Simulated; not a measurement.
## Single-point calculation of Hf$_{2}$N

System: Hf$_{2}$N (Pnnm, 6 atoms in the cell).
Method: DFT PBE, scalar-relativistic, plane waves, PAW, PAW set soft_1, no spin polarisation.

The structure derives from a Materials Project entry. Figures and captions count atoms from 1; the log counts them from 0 in places.

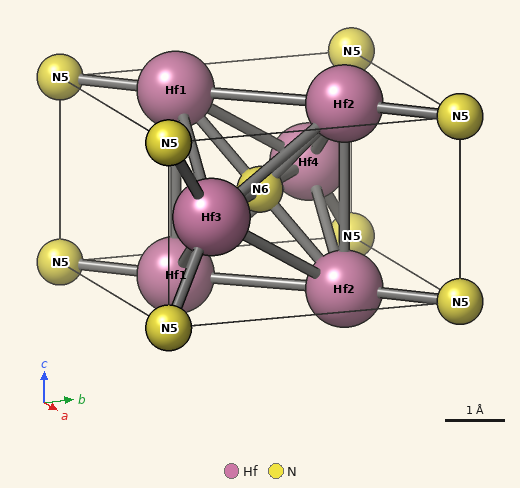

**Figure 1.** The structure as given in the input (ball-and-stick view of the cell of the calculation, seen slightly off an axis; atoms are numbered from 1 in the order of the input).

**Input**
```yaml
crystal:
  lattice:
    - [5.1647225604, 0.0, 0.0]
    - [0.0, 5.352044104, 0.0]
    - [0.0, 0.0, 3.2619800727]
  atoms:
    - { symbol: Hf, position: [0.3089152126, 0.281698696, 0.0] }
    - { symbol: Hf, position: [0.6910847874, 0.718301304, 0.0] }
    - { symbol: Hf, position: [0.8089152126, 0.218301304, 0.5] }
    - { symbol: Hf, position: [0.1910847874, 0.781698696, 0.5] }
    - { symbol: "N", position: [0.0, 0.0, 0.0] }
    - { symbol: "N", position: [0.5, 0.5, 0.5] }
basis:
  ecutwfc: 520.0
kpoints:
  mp_grid: { grid: [8, 8, 12] }
hamiltonian:
  xc: pbe
  pseudopotentials: { kind: paw, paw: { folder: soft_1 } }
scf:
  occupations: { method: gaussian, width: 0.15 }
output:
  forces: true
  stress: true
  eigenvalues: true
  write_density: true
  write_potential: true
  elf: true
  volumetric_format: npy
```

Run as:
```bash
dft run input.yaml --threads 4 --pin off --max-ram 8192MiB --backend cpu --events-out ev --progress --plain --runs-dir out
```

**Output**
```
Engine: dft, x86_64-unknown-linux-gnu
Pseudopotentials: kind: paw
Pseudopotential: Hf, paw, valence charge 26, recommended cutoff 420 eV (normal), [file]
Pseudopotential: N, paw, valence charge 5, recommended cutoff 420 eV (normal), [file]
Functional definition: PBE
  parameter kappa = 0.804
  parameter beta = 0.06672455060314922
  exchange = pbe_x(kappa = kappa, mu = beta*pi^2/3)
  correlation = pbe_c(beta = beta)
Crystal: 6 atoms, lattice volume = 90.167 Å³
Basis set: ecut = 520 eV, 2437 PW (Γ), exchange–correlation on 80×80×50 points (8 copies of the dense FFT grid, shifted against one another)
Bands: 69, of which v1, the nominal top of the filled ones, is band 57 counted from 1 (56 counted from 0)
Symmetry: 8 space group operations
Space group: Pnnm (ITA 58), of the structure as read, at distance tolerance 4.5e-5 Å
k-points: 175 of 768
Non-local potential: Hf, projectors of the file, l = 0: 3, l = 1: 2, l = 2: 2, l = 3: 3
Non-local potential: N, projectors of the file, l = 0: 2, l = 1: 2, l = 2: 1
PAW form: soft (Blöchl's): semilocal exchange-correlation on the pseudo side does not see the compensation charge
PAW one-centre angular grid: Hf, 590 points (default); XC on 64 Gauss nodes
PAW one-centre angular grid: N, 110 points (default); XC on 64 Gauss nodes
Initial density: superposition of atomic densities (chi_scale 0.1, normalization cell, long waves kept (reshape's long-wave potential 0.00 eV rms))
Initial wavefunctions: pseudopotential atomic-orbital guess
Functional: x = pbe(κ = 0.804, μ = 0.2195149727645171), c = pbe(β = 0.06672455060314922)
SCF iter   1: F=—  HF=-63663.879452 eV  |F-HF|=—  |Δ(HF+E_count)|=         —  Δρ=3.87e-2  dr2=7.28e-1  ethr=3.10e-3  ⟨swp⟩=5.3  Hψ=36936  notcnv=0  defer=136
preconditioner: auto → Kerker (q_TF=auto, 2.837 Å⁻¹)  [metal: Δε(μ)=0.025 eV  Ē_g=17.575 eV  σ=0.150 eV  W_gap=0.09  n_scr=38 (ndim 8)  ℏωp=40.3 eV  f_vac=0.000  D(μ)=2.15/eV (n_scr^D=10)]
SCF iter   2: F=—  HF=-63663.861210 eV  |F-HF|=—  |Δ(HF+E_count)|=   1.82e-2  Δρ=2.24e-2  dr2=3.15e-1  ethr=6.38e-4  ⟨swp⟩=1.3  Hψ=14100  notcnv=0  defer=182
SCF iter   3: F=—  HF=-63663.881008 eV  |F-HF|=—  |Δ(HF+E_count)|=   1.98e-2  Δρ=5.81e-3  dr2=4.71e-2  ethr=2.77e-4  ⟨swp⟩=2.0  Hψ=19443  notcnv=0  defer=182
SCF iter   4: F=—  HF=-63663.838066 eV  |F-HF|=—  |Δ(HF+E_count)|=   4.29e-2  Δρ=3.96e-3  dr2=1.40e-2  ethr=4.13e-5  ⟨swp⟩=2.0  Hψ=21130  notcnv=0  defer=182
SCF iter   5: F=—  HF=-63663.835272 eV  |F-HF|=—  |Δ(HF+E_count)|=   2.79e-3  Δρ=1.55e-3  dr2=1.81e-3  ethr=1.23e-5  ⟨swp⟩=2.3  Hψ=15350  notcnv=0  defer=182
SCF iter   6: F=—  HF=-63663.834587 eV  |F-HF|=—  |Δ(HF+E_count)|=   6.85e-4  Δρ=3.93e-4  dr2=2.31e-4  ethr=1.58e-6  ⟨swp⟩=2.0  Hψ=18864  notcnv=0  defer=302
SCF iter   7: F=—  HF=-63663.834548 eV  |F-HF|=—  |Δ(HF+E_count)|=   3.87e-5  Δρ=1.56e-4  dr2=2.68e-5  ethr=2.02e-7  ⟨swp⟩=2.0  Hψ=21127  notcnv=0  defer=302
SCF iter   8: F=—  HF=-63663.834625 eV  |F-HF|=—  |Δ(HF+E_count)|=   7.70e-5  Δρ=3.72e-5  dr2=1.39e-6  ethr=2.35e-8  ⟨swp⟩=2.0  Hψ=19468  notcnv=0  defer=768
SCF iter   9: F=—  HF=-63663.834625 eV  |F-HF|=—  |Δ(HF+E_count)|=   7.01e-8  Δρ=8.73e-6  dr2=6.50e-8  ethr=8.77e-11  ⟨swp⟩=13.7  Hψ=100306  notcnv=0
SCF iter  10: F=-63663.834625 eV  HF=-63663.834625 eV  |F-HF|=3.86e-9  |Δ(HF+E_count)|=   7.90e-8  Δρ=2.73e-6  dr2=5.49e-9  ethr=5.70e-11  ⟨swp⟩=9.8  Hψ=100270  notcnv=0
SCF 1 converged in 10 iterations: F = -63663.834625 eV  dr2 = 5.49e-9
  greatest PAW one-centre occupation: 0.998 electrons in one spin orbital (limit 2), on the Hf atom at site 3 (counted from 0), in its partial waves of l = 0
```

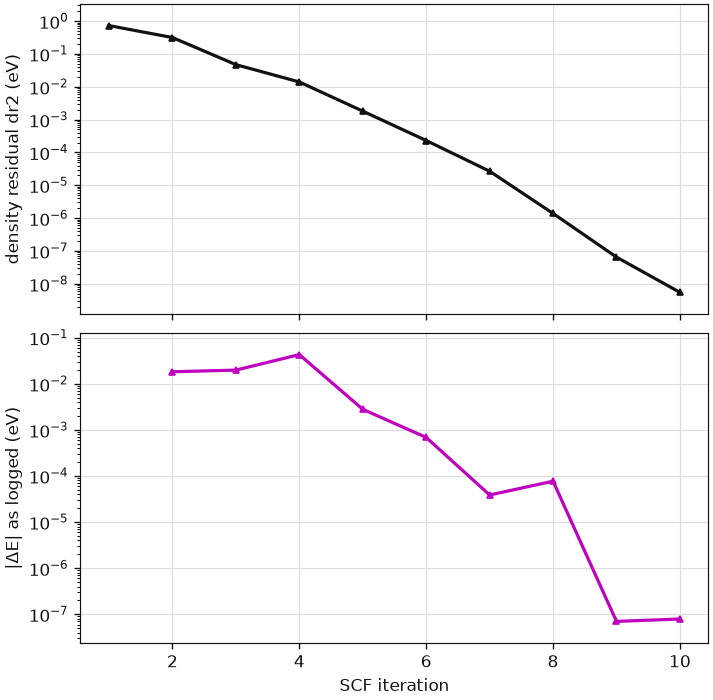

**Figure 2.** Convergence of the self-consistent field: density residual dr2 and size of the energy change against the SCF iteration. The residual falls at every step.

```
SCF converged after 10 iterations
Free energy (F): -63663.834625 eV
Harris-Foulkes:  -63663.834625 eV  (|F-HF|=3.86e-9)
Internal energy: -63663.808749 eV  (E = F + TS)
E sigma→0 (E₀):  -63663.821687 eV
Entropy (-TS):   -0.025876 eV (-4.313 meV/atom)
Fermi energy:    19.699285 eV
--- Per-component energies (eV) ---
  E_band       = 238.847964
  E_kinetic    = 1899.143994
  E_local      = -24702.622576  (includes V_loc(G=0)·N_el)
  E_nonlocal   = 310.486528
  E_hartree    = 12096.047059
  E_xc         = -1188.792636
  E_vxc        = -1175.451144  (∫ρ·V_xc dr)
  E_paw        = -31049.043870  (= ΣΔE_a)
  E_vpaw       = -284.798843  (= ΣTr[D̂ρ^β])
  E_aug_tail   = 0.000254  (compensation charges beyond the density's cutoff)
  E_ewald      = -21029.027502
  E_smearing   = -0.025876  (= −TS)
  E_closure    = -0.000000  (closes the sum)
  Σ components = -63663.834625   (vs F -63663.834625, Δ=0.00e0)
--- Forces (eV/Å), atoms counted from 1 ---
  atom   1  Hf    -0.13864297     0.12054337     0.00000000
  atom   2  Hf     0.13864297    -0.12054337     0.00000000
  atom   3  Hf    -0.13864297    -0.12054337     0.00000000
  atom   4  Hf     0.13864297     0.12054337     0.00000000
  atom   5  N     -0.00000000    -0.00000000     0.00000000
  atom   6  N     -0.00000000     0.00000000     0.00000000
  max |Σ_I F_I| component: 3.00e-29 eV/Å
--- Stress (GPa, compression-positive) ---
       15.426338      -0.000000      -0.000000
       -0.000000       2.969893       0.000000
       -0.000000       0.000000       3.439524
  P = ⅓ Tr σ = 7.2786 GPa (72.786 kbar)
--- Band table (eV; the first three rows and the last of 175) ---
  k-point 0: bands = ["-41.9899", "-41.9306", "-41.9064", "-41.8871", "-11.4796", "-10.9873", "-10.9772", "-10.8033", "-10.7059", "-10.5138", "-10.4895", "-10.4042", "-10.3436", "-10.3052", "-10.2407", "-10.2306", "3.4178", "5.2209", "8.0790", "8.0830", "8.0887", "8.1032", "8.1157", "8.1212", "8.1260", "8.1316", "8.1336", "8.1364", "8.1372", "8.1377", "8.1417", "8.1483", "8.1507", "8.1590", "8.1614", "8.1694", "8.1712", "8.1716", "8.1746", "8.1802", "8.1854", "8.1855", "8.1997", "8.2064", "8.2116", "8.2397", "12.7867", "13.0744", "14.0556", "14.8958", "15.1217", "15.2609", "16.2004", "17.5302", "19.6394", "20.4271", "20.5437", "20.5784", "20.9596", "21.1414", "21.5661", "21.8596", "22.5862", "22.8767", "22.8936", "23.3958", "25.5141", "26.2530", "26.2587"]
  k-point 1: bands = ["-41.9872", "-41.9292", "-41.9059", "-41.8878", "-11.4617", "-10.9726", "-10.9632", "-10.7931", "-10.7240", "-10.5262", "-10.5144", "-10.4321", "-10.3476", "-10.3414", "-10.2513", "-10.2403", "3.4748", "5.2105", "8.0821", "8.0865", "8.0916", "8.1058", "8.1147", "8.1153", "8.1302", "8.1329", "8.1331", "8.1352", "8.1353", "8.1382", "8.1404", "8.1496", "8.1503", "8.1608", "8.1639", "8.1655", "8.1719", "8.1742", "8.1753", "8.1807", "8.1811", "8.1900", "8.1974", "8.2045", "8.2090", "8.2368", "12.9096", "13.1965", "13.8395", "15.1292", "15.1603", "15.2591", "16.0593", "17.6493", "19.5557", "19.9735", "20.1593", "20.4908", "20.7564", "21.5041", "21.7405", "22.4621", "22.6980", "22.8182", "23.1065", "23.3527", "25.6903", "25.9853", "26.2149"]
  k-point 2: bands = ["-41.9793", "-41.9253", "-41.9044", "-41.8902", "-11.4103", "-10.9298", "-10.9226", "-10.7711", "-10.7638", "-10.5802", "-10.5674", "-10.5069", "-10.4354", "-10.3614", "-10.2839", "-10.2701", "3.6327", "5.1736", "8.0909", "8.0962", "8.0996", "8.1069", "8.1131", "8.1152", "8.1253", "8.1304", "8.1326", "8.1336", "8.1375", "8.1393", "8.1433", "8.1524", "8.1532", "8.1584", "8.1628", "8.1656", "8.1717", "8.1748", "8.1764", "8.1770", "8.1818", "8.1914", "8.1994", "8.2013", "8.2024", "8.2283", "13.2472", "13.5083", "13.5297", "15.1459", "15.2483", "15.6673", "15.6935", "17.9645", "19.2711", "19.3328", "19.6852", "19.7328", "21.0861", "22.0972", "22.2178", "22.6730", "22.9178", "22.9558", "23.3627", "23.7264", "25.5930", "25.9440", "26.1435"]
  k-point 174: bands = ["-41.9214", "-41.9214", "-41.9058", "-41.9058", "-11.3143", "-11.3143", "-11.0724", "-11.0724", "-10.5616", "-10.5616", "-10.5578", "-10.5578", "-10.4494", "-10.4494", "-10.3589", "-10.3589", "4.5157", "4.5157", "8.1081", "8.1081", "8.1257", "8.1257", "8.1293", "8.1293", "8.1333", "8.1333", "8.1366", "8.1366", "8.1402", "8.1402", "8.1535", "8.1535", "8.1598", "8.1598", "8.1604", "8.1604", "8.1663", "8.1663", "8.1745", "8.1745", "8.1788", "8.1788", "8.1809", "8.1809", "8.2104", "8.2104", "13.9691", "13.9691", "14.2398", "14.2398", "14.7960", "14.7960", "17.9029", "17.9029", "18.7619", "18.7619", "19.1777", "19.1777", "21.2636", "21.2636", "22.6278", "22.6278", "24.2189", "24.2189", "25.3932", "25.3932", "25.8721", "25.8721", "26.8482"]
```

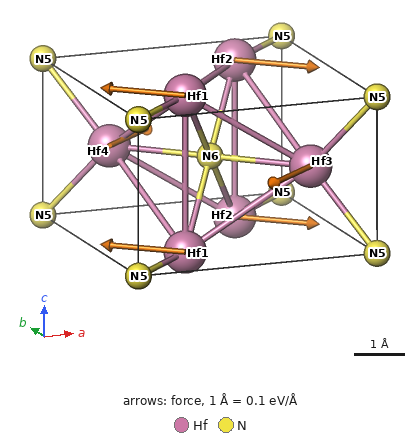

**Figure 3.** Forces on the atoms as orange arrows (ball-and-stick view of the cell of the calculation, seen slightly off an axis; atoms are numbered from 1 in the order of the input). The largest act on all 4 Hf atoms (0.18 eV/Å). The geometry is not a stationary point of this energy.

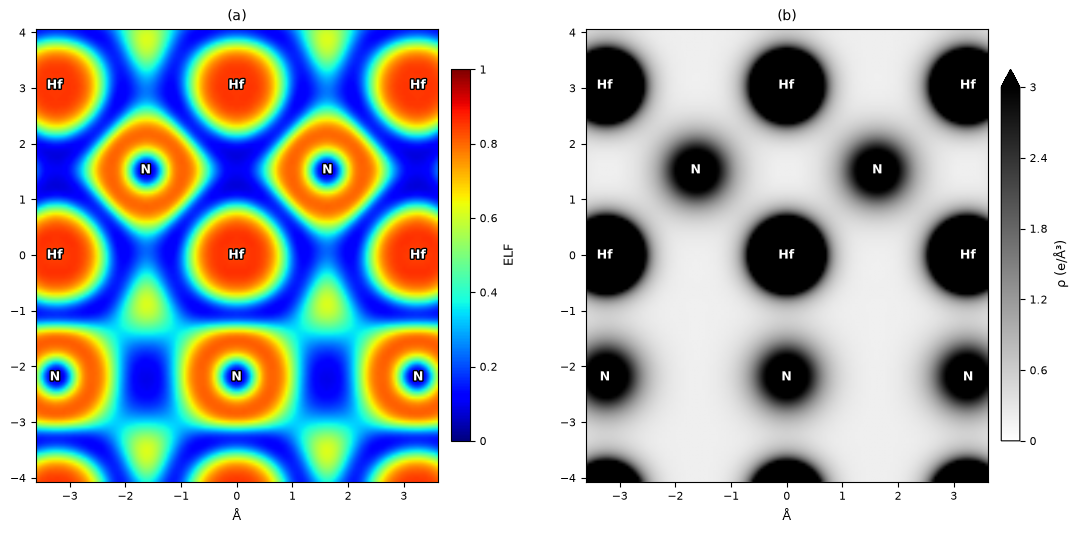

**Figure 4.** (a) electron localisation function; (b) valence electron density on the (11̄0) plane of the conventional cell. Hf–N (2.20 Å): ρ at the midpoint is about 0.57 e/Å³; the ELF peaks at about 0.80 in the valence shell of N, 0.7 Å from its nucleus, and drops to about 0.15 between the two atoms; no shared pair; the contact is polar. Hf–Hf (3.06 Å): ρ at the midpoint is about 0.19 e/Å³; the ELF is about 0.10 at the midpoint; no shared electron pair. Hf–N (2.24 Å): ρ is about 0.52 e/Å³ halfway; the ELF peaks at about 0.80 in the valence shell of N, 0.6 Å from its nucleus, and drops to about 0.15 between the two atoms (a polar contact without a shared pair, in a metal). Hf–Hf (3.26 Å): the density is about 0.19 e/Å³ at the midpoint; the ELF is about 0.25 at the midpoint (no shared electron pair). Away from the nuclei the density in this plane falls to 0.18 e/Å³ at its lowest. The strong features right at Hf lie inside the PAW spheres (semicore, d or f shells) and say nothing about bonding. The fields are those of the smooth PAW valence density.

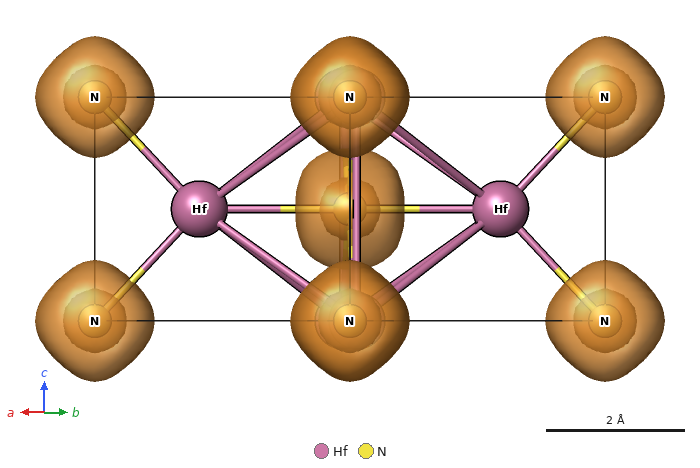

**Figure 5.** Isosurface of the ELF at 0.7 (orange), seen along [110]. Only the valence region is drawn (cores and ρ < 0.01 e/Å³ removed). Sticks mark near contacts. The outline is the cell set on symmetry axes. Values along the shortest contacts: Hf–N (2.20 Å): the ELF peaks at about 0.80 in the valence shell of N, 0.7 Å from its nucleus, and drops to about 0.15 between the two atoms; no shared pair; the contact is polar. Hf–Hf (3.06 Å): the ELF is about 0.10 at the midpoint (no localised pair between them).

**Key numbers**

```json
{"quantity": "outcome", "value": "converged"}
{"quantity": "space group (tolerance 0.01 Å)", "value": "Pnnm (58)"}
{"quantity": "electrons treated", "value": "114"}
{"quantity": "free energy", "value": "−63663.8346 eV"}
{"quantity": "Fermi energy", "value": "19.699 eV"}
{"quantity": "gap on the k-point mesh", "value": "none (metallic)"}
{"quantity": "pressure", "value": "7.28 GPa"}
{"quantity": "largest force (length of the vector)", "value": "0.184 eV/Å"}
{"quantity": "hardware", "value": "4 threads of Intel Xeon @ 2.50GHz (Skylake/Cascade Lake), 32 GiB of memory available, shared host"}
{"quantity": "wall time", "value": "33 s (CPU time 2.1 min)"}
{"quantity": "peak memory", "value": "1.2 GiB"}
```

**Remarks**

Spin–orbit coupling is left out, which matters for Hf.
